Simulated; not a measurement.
# Mg_Hf in HfO2 (P2_1/c), charge 0

How does the lattice of HfO2 (P2_1/c) respond to Mg_Hf at charge 0, and which states lie at the filling edge? The model is a cell of 96 host atoms with 1 Hf taken out and 1 Mg put in.

Program: an electronic-structure code. Level of theory: plane-wave PAW DFT, r2SCAN; relaxation and single points of a defect supercell. Results are calculated unless marked as measured.

**1. Starting point**

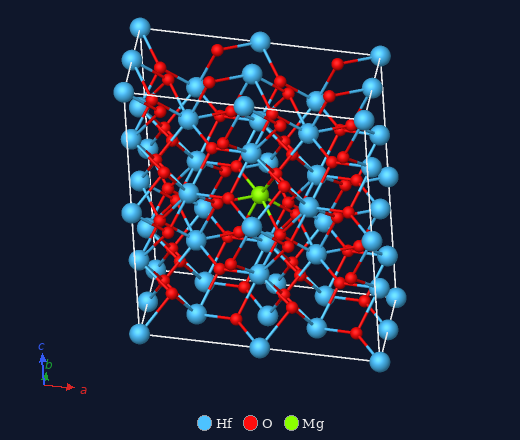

Start, viewed slightly off an axis; hafnium blue, oxygen red, magnesium green. Bonds to atoms that aren't drawn are left out. Some periodic images of atoms are drawn too.

The cell holds 96 atoms: 31 Hf, 64 O and 1 Mg. Cell: a = 10.229 Å, b = 10.363 Å, c = 10.593 Å, α = 90.0°, β = 99.5°, γ = 90.0°. It derives from HfO2 (space group P2_1/c). Nearest the centre at fractional (0.638, 0.521, 0.604): Mg88 at 0.00 Å, O93 at 2.04 Å, O22 at 2.05 Å, O68 at 2.14 Å, O84 at 2.14 Å, O91 at 2.16 Å, O53 at 2.24 Å, O90 at 2.25 Å.

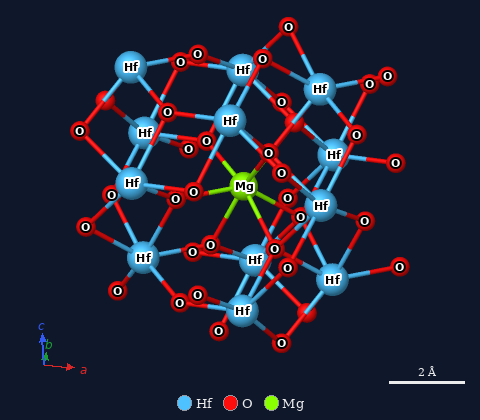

The atoms within 5 Å of the centre.

Known beforehand: the electronic dielectric constant, principal values (4.68, 5.06, 5.10), and the static one, principal values (15.30, 19.46, 21.76), computed on the host (DFPT, PBEsol, on the r2SCAN cell), and a cell off the functional's own equilibrium shifts the ionic part.

The cell's shortest repeat is 10.2 Å.

The total moment is held at 2 μB.

**2. Relaxation, r2SCAN**

Each atom starts 0.05 Å or so off its site in a random direction. Forces are taken at one point at (¼, ¼, ¼). The moment is locked at 2 μB to get this spin state; other moments, where tried, are runs of their own.

q0_M2.relax/input.yaml

```yaml
crystal:
  lattice:
    - [5.11472524, 0.0, 0.00439096]
    - [0.0, 5.18131434, 0.0]
    - [-0.8752188, 0.0, 5.22383757]
  atoms:
    - { symbol: Hf, position: [0.27617734, 0.45817284, 0.70826142] }
    - { symbol: Hf, position: [0.72382266, 0.95817284, 0.79173858] }
    - { symbol: Hf, position: [0.72382266, 0.54182716, 0.29173858] }
    - { symbol: Hf, position: [0.27617734, 0.04182716, 0.20826142] }
    - { symbol: O, position: [0.44799697, 0.74237157, 0.97842192] }
    - { symbol: O, position: [0.55200303, 0.24237157, 0.52157808] }
    - { symbol: O, position: [0.55200303, 0.25762843, 0.02157808] }
    - { symbol: O, position: [0.44799697, 0.75762843, 0.47842192] }
    - { symbol: O, position: [0.06994267, 0.33347536, 0.34426322] }
    - { symbol: O, position: [0.93005733, 0.83347536, 0.15573678] }
    - { symbol: O, position: [0.93005733, 0.66652464, 0.65573678] }
    - { symbol: O, position: [0.06994267, 0.16652464, 0.84426322] }
  supercell: [2, 2, 2]
  defects: [{ substitution: { at: 87, symbol: Mg } }]
basis:
  ecutwfc: 500
  xc_grid: 2
hamiltonian:
  xc: r2scan
  pseudopotentials: { kind: paw, paw: { folder: soft_1 } }
kpoints:
  mp_grid: { grid: [1, 1, 1], shift: [0.25, 0.25, 0.25] }
magnetization:
  spin_polarized: true
  initial_magnetization: 2
  spin_locking: { lock_magnetization: hard }
scf:
  occupations: { method: fixed }
  max_iter: 100
output:
  forces: true
  charged_corrections:
    epsilon: [[5.04, 0.0, 0.14], [0.0, 5.06, 0.0], [0.14, 0.0, 4.74]]
    static_epsilon: [[21.35, 0.0, 1.58], [0.0, 19.46, 0.0], [1.58, 0.0, 15.71]]
relax:
  f_tol: 0.02
  max_steps: 80
  random_displacement: { amplitude: 0.05, seed: 5966 }
checkpoint:
  write: "../q0_M2.relax.run"
  compress: false
  write_wavefunctions: true
  write_every: 100000
```

Command:

```console
$ dft run input.yaml --threads 32 --pin off --max-ram 56524MiB --backend cuda --events-out ev --progress --plain --runs-dir out --max-vram 78GiB
```

The log of the run:

```text
[... repeated set-up lines and file paths are left out, and long positions are rounded to six places ...]
Warning: This run holds its total moment fixed (magnetization.spin_locking.lock_magnetization: hard) and mixes its density by anderson or broyden (scf.mixing.algorithm, typed or taken by auto). Slabs  [...]
Engine: dft, aarch64-unknown-linux-gnu
[...]
Pseudopotential: Hf, paw, valence charge 26, recommended cutoff 500 eV (meta_gga), soft_1/Hf.paw
Pseudopotential: O, paw, valence charge 6, recommended cutoff 500 eV (meta_gga), soft_1/O.paw
Pseudopotential: Mg, paw, valence charge 10, recommended cutoff 500 eV (meta_gga), soft_1/Mg.paw
Functional definition: r2SCAN
[...]
Crystal: 96 atoms, lattice volume = 1107.655 Å³
Basis set: ecut = 500 eV, 28081 PW (Γ), exchange–correlation on 150×160×160 points (8 copies of the dense FFT grid, shifted against one another)
[...]
SCF 1 converged in 25 iterations: F = -526251.338897 eV  dr2 = 9.21e-7
[...]
relax step   2: F+E_penalty+E_count = -526252.73504760 eV  Δ(F+E_penalty+E_count) = -1.396e0 eV  max|allowed force component| = 7.070e-1 eV/Å  Δτ_max = 0.1074 Å  (18 SCF iters, dr2 threshold 1.00e-4 e [...]
[... the SCF cycles and remarks between the steps are left out from here to the last step ...]
relax step   8: F+E_penalty+E_count = -526253.49610624 eV  Δ(F+E_penalty+E_count) = -1.060e-2 eV  max|allowed force component| = 1.114e-1 eV/Å  Δτ_max = 0.0280 Å  (12 SCF iters, dr2 threshold 9.23e-6  [...]
[...]
SCF 10 converged in 13 iterations: F = -526253.502645 eV  dr2 = 1.92e-8
[...]
relax step  11: F+E_penalty+E_count = -526253.50336141 eV  Δ(F+E_penalty+E_count) = -7.166e-4 eV  max|allowed force component| = 5.659e-2 eV/Å  Δτ_max = 0.0146 Å  (10 SCF iters, dr2 threshold 1.52e-6  [...]
[...]
SCF 13 converged in 3 iterations: F = -526253.504225 eV  dr2 = 7.44e-8
[...]
SCF converged after 2 iterations
[...]
```

It took 35 s on 1 × NVIDIA GB200 with 32 threads of Arm Neoverse V2, shared host; peak memory 4.2 GiB.

Relaxation path:

| step | energy less that of the first step (eV) | largest force component (eV/Å) |
| --- | --- | --- |
| 1 | 0.0000 | 1.5517 |
| 2 | -1.3962 | 0.7070 |
| 3 | -1.8976 | 0.5927 |
| 4 | -2.0949 | 0.4835 |
| 5 | -2.1279 | 0.1776 |
| 6 | -2.1392 | 0.1387 |
| 7 | -2.1466 | 0.1230 |
| 8 | -2.1572 | 0.1114 |
| 9 | -2.1557 | 0.1611 |
| 10 | -2.1637 | 0.0659 |
| 11 | -2.1645 | 0.0566 |
| 12 | -2.1653 | 0.0093 |
| 13 | -2.1653 | 0.0094 |

Relaxation step 9 was tried and not accepted.

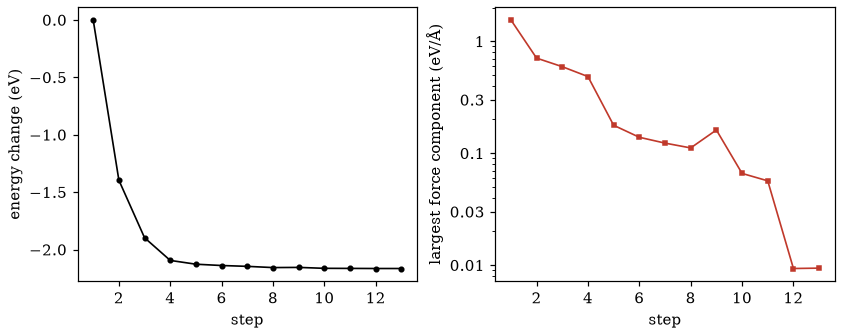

Energy and largest force along the relaxation.

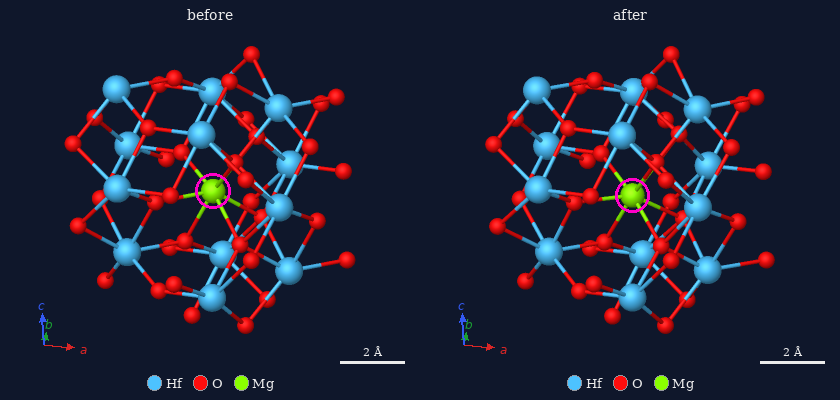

Before and after: the atoms that start within 5 Å of the centre. Mg88, which moves most, is ringed if it is among them.

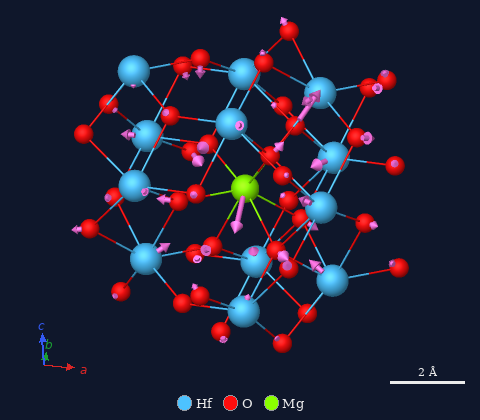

Displacements in the relaxation from the typed sites near the centre, exaggerated, the mean shift taken out; the longest in the cell stands for 0.16 Å.

The atoms that moved most (Å, from the sites as typed, ahead of the random displacement, the mean shift of all atoms taken out):

```
atom      dx      dy      dz  length
Mg88  -0.010  -0.129  -0.092   0.158
 O90   0.055   0.087   0.088   0.135
 O46   0.034  -0.075  -0.014   0.083
Hf87  -0.045  -0.069  -0.009   0.083
 O93  -0.018  -0.068   0.001   0.070
Hf50  -0.051   0.020   0.031   0.063
 O53   0.033  -0.051  -0.007   0.061
 O71   0.040   0.044  -0.010   0.061
```

The largest force component ends at 0.0094 eV/Å, within the tolerance of 0.02 eV/Å. The energy fell by 2.17 eV, counted from the randomly displaced start.

Neighbours of Mg88 at the end:

| atom | distance (Å) |
| --- | --- |
| O22 | 2.012 |
| O93 | 2.124 |
| O84 | 2.145 |
| O68 | 2.159 |
| O53 | 2.163 |
| O91 | 2.233 |
| O90 | 2.514 |
| Hf2 | 3.181 |

**3. Single point on the relaxed structure**

Defect states can disperse in a cell of this size, so the energy is taken again at a 2×2×2 shifted mesh, on the relaxed structure. This run also reports how far each state near the gap is spread, and the spin density at the nuclei.

The sampling is now a 2×2×2 shifted mesh.

q0_M2.point/input.yaml

```yaml
crystal:
  checkpoint: "../q0_M2.relax.run"
  host: checkpoint
basis:
  ecutwfc: 500
  xc_grid: 2
hamiltonian:
  xc: r2scan
  pseudopotentials: { kind: paw, paw: { folder: soft_1 } }
kpoints:
  mp_grid: { grid: [2, 2, 2], shift: [0.5, 0.5, 0.5] }
magnetization:
  spin_polarized: true
  initial_magnetization: 2
  spin_locking: { lock_magnetization: hard }
scf:
  occupations: { method: fermi_dirac, width: 0.01 }
  max_iter: 100
output:
  forces: true
  eigenvalues: true
  charged_corrections:
    epsilon: [[5.04, 0.0, 0.14], [0.0, 5.06, 0.0], [0.14, 0.0, 4.74]]
    static_epsilon: [[21.35, 0.0, 1.58], [0.0, 19.46, 0.0], [1.58, 0.0, 15.71]]
    defect_position: [0.638089, 0.520914, 0.604131]
  eigenstates: { localisation: true }
  populations: true
  efg: {}
  band_densities: [{ bands: [v1, v1] }, { bands: [c1, c1] }]
  write_density: true
  write_potential: true
  volumetric_format: npy
checkpoint:
  read: "../q0_M2.relax.run"
  write: "../q0_M2.point.run"
  compress: false
  write_wavefunctions: false
  write_every: 100000
```

The log of the run:

```text
[...]
crystal.checkpoint: the structure is that of <dir>, a `relax` run, at its step 13: its result, under r2scan at a charge of 0 e; 96 atoms read, 0 with a starting moment; crystal.structure_sha256 for th [...]
Hf: output.efg is read without spin–orbit coupling, which moves field gradients at and beside such atoms by some per cent and up to a factor of two; PAW files take it under magnetization.noncollinear  [...]
[...]
Crystal: 96 atoms, lattice volume = 1107.655 Å³
Basis set: ecut = 500 eV, 28081 PW (Γ), exchange–correlation on 150×160×160 points (8 copies of the dense FFT grid, shifted against one another)
Bands: 722, of which v1, the nominal top of the filled ones, is band 600 counted from 1 (599 counted from 0)
[...]
k-points: 4 of 8 (time reversal used)
[...]
SCF 1 converged in 10 iterations: F = -526253.498191 eV  dr2 = 6.44e-8
[...]
SCF converged after 10 iterations
[...]
--- Löwdin populations: 96 sites ---
[...]
spilling = 0.002741 (of n_electrons = 1200.000000)
--- Band densities, each state counted as filled ---
[...]
```

Run time: 20 s. Hardware: 1 × NVIDIA GB200 with 32 threads; peak memory 5.1 GiB; 4.5 min of CPU time.

Under r2SCAN at a 2×2×2 shifted mesh the largest force component on this structure is 0.02 eV/Å.

States next to the filling edge at the first k-point, on the run's own zero (eigenstates.tsv). The participation number counts the atoms that a state is spread over, of 96; bands count from 0.

| spin | band | energy (eV) | occupation | participation | largest share on | share |
| --- | --- | --- | --- | --- | --- | --- |
| down | 593 | 11.911 | 1.00 | 39.0 | O90 | 0.05 |
| down | 594 | 11.954 | 1.00 | 35.1 | O84 | 0.08 |
| down | 595 | 11.995 | 1.00 | 27.0 | O90 | 0.12 |
| down | 596 | 12.021 | 1.00 | 20.6 | O84 | 0.15 |
| down | 597 | 12.070 | 1.00 | 24.8 | O22 | 0.13 |
| down | 598 | 12.178 | 1.00 | 22.0 | O84 | 0.08 |
| down | 599 | 12.294 | 0.00 | 20.2 | O94 | 0.07 |
| down | 600 | 12.762 | 0.00 | 2.8 | O93 | 0.58 |
| down | 601 | 17.133 | 0.00 | 52.5 | Hf4 | 0.04 |
| down | 602 | 17.192 | 0.00 | 53.9 | Hf64 | 0.04 |
| down | 603 | 17.302 | 0.00 | 62.3 | Hf4 | 0.04 |
| up | 595 | 11.867 | 1.00 | 29.6 | O90 | 0.10 |
| up | 596 | 11.906 | 1.00 | 26.2 | O90 | 0.14 |
| up | 597 | 11.950 | 1.00 | 19.3 | O84 | 0.16 |
| up | 598 | 11.982 | 1.00 | 21.8 | O22 | 0.15 |
| up | 599 | 12.046 | 1.00 | 24.6 | O36 | 0.06 |
| up | 600 | 12.186 | 1.00 | 20.0 | O84 | 0.09 |
| up | 601 | 17.134 | 0.00 | 52.4 | Hf4 | 0.04 |
| up | 602 | 17.189 | 0.00 | 52.2 | Hf64 | 0.05 |
| up | 603 | 17.298 | 0.00 | 62.1 | Hf4 | 0.03 |
| up | 604 | 17.433 | 0.00 | 54.2 | Hf37 | 0.04 |
| up | 605 | 17.454 | 0.00 | 52.2 | Hf4 | 0.04 |

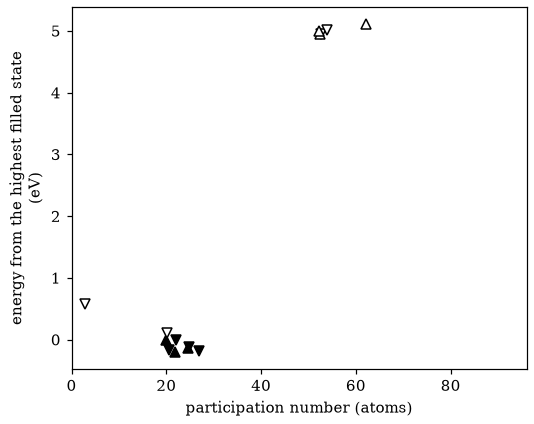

States next to the filling edge at the first k-point: energy against spread. Filled marks are occupied, open marks empty; triangles up and down are the spins.

Under r2SCAN at the first k-point of a 2×2×2 shifted mesh, the highest filled state is spin up, spread over 20 of 96 atoms, and the lowest empty one, 0.11 eV above it, is spin down, spread over 20 of 96 atoms.

The largest moments in the atoms' spheres: O93 0.60, O94 0.08, O95 0.07, O96 0.07, O59 0.07, O70 0.07 μB.

Contact couplings A = (2/3) μ0 ge μB gN μN ρs / (2S h), for each element's most abundant magnetic isotope:

```
atom  isotope  distance from the centre (Å)  contact spin density (e/Å³)  A (MHz)
 O93      17O                          2.00                        0.660    -29.6
Hf39    177Hf                          3.96                       -0.696     -9.4
Hf85    177Hf                          3.43                       -0.588     -7.9
 O96      17O                          3.71                        0.126     -5.7
 O22      17O                          2.09                        0.117     -5.3
 O46      17O                          4.38                       0.0903     -4.1
 O94      17O                          5.31                       0.0874     -3.9
 O95      17O                          5.01                       0.0811     -3.6
 O59      17O                          5.17                       0.0759     -3.4
 O36      17O                          4.80                       0.0754     -3.4
```

From the caveats of place-levels on the r2SCAN run of this state at a 2×2×2 shifted mesh, each cut to its opening words:

- charge 0 (2 μB): the far atoms show a dipole or second moment of the defect's charge, for which the correction takes or leaves out 0.087 eV: further moments aren't read, and [...]
- charge 0 (2 μB): its displacements don't fall off away from the defect: farther atoms stand 0.017 Å off the host's places
- charge 0 (2 μB): flagged: stability check not made

**4. Results**

```
charge                                                                 : 0
total moment                                                           : 2.00 μB, locked in the input
energy gained in the first finished relaxation of this state as set up : 2.17 eV, from the randomly displaced start
largest displacement from the ideal sites                              : 0.16 Å
neighbours of Mg88                                                     : O 2.01, O 2.12, O 2.14, O 2.16, O 2.16, O 2.23 Å
move of Mg88 off its site                                              : 0.16 Å
highest filled state at the first k-point                              : spin up, spread over 20 of 96 atoms
lowest empty state at the first k-point                                : 0.11 eV above it, spin down, spread over 20 of 96 atoms
largest moment in an atom's sphere                                     : 0.60 μB on O93
largest contact hyperfine coupling                                     : -30 MHz (17O, O93)
```

In words: At charge 0 the cell relaxes by 2.17 eV from its start (a figure that depends in part on that start) in its first finished relaxation; after the last one (r2SCAN) atoms stand up to 0.16 Å from the ideal sites; at the first k-point the highest filled state is spread over 20 of 96 atoms and the lowest empty one lies 0.11 eV above it. place-levels (r2SCAN) holds charge 0 at 2 μB (lowest) and 0 μB (0.14 eV over the lowest), and puts (+1/0) at -0.06 eV (with band filling) and (0/−1) at 0.03 eV above the valence top, with a gap of 4.60 eV. The energy fell by 2.165 eV from the randomly displaced start; against the sites as typed, Mg88 ends farthest off, by 0.16 Å, once the mean shift is taken out. Keep in mind: r2SCAN makes the gap too small and tends to spread out bound carriers; spin–orbit coupling, which can matter with heavy atoms, is left out.

[Logs are printed without paths, hosts, clocks, repeated set-up lines and the standing remarks that a program may print on its own settings, such as how far it seeks lower states.]

[Hosts, paths, dates, database ids (printed as entryN), source tags and the programs' standing remarks are cut or masked in the printed files.]

[A defect's name tells the site on which it was built; relaxed atoms can leave that site.]

[For some hosts the program warned that the k-mesh of the response run may be too coarse for force constants and the static dielectric constant; such warnings are not shown here.]
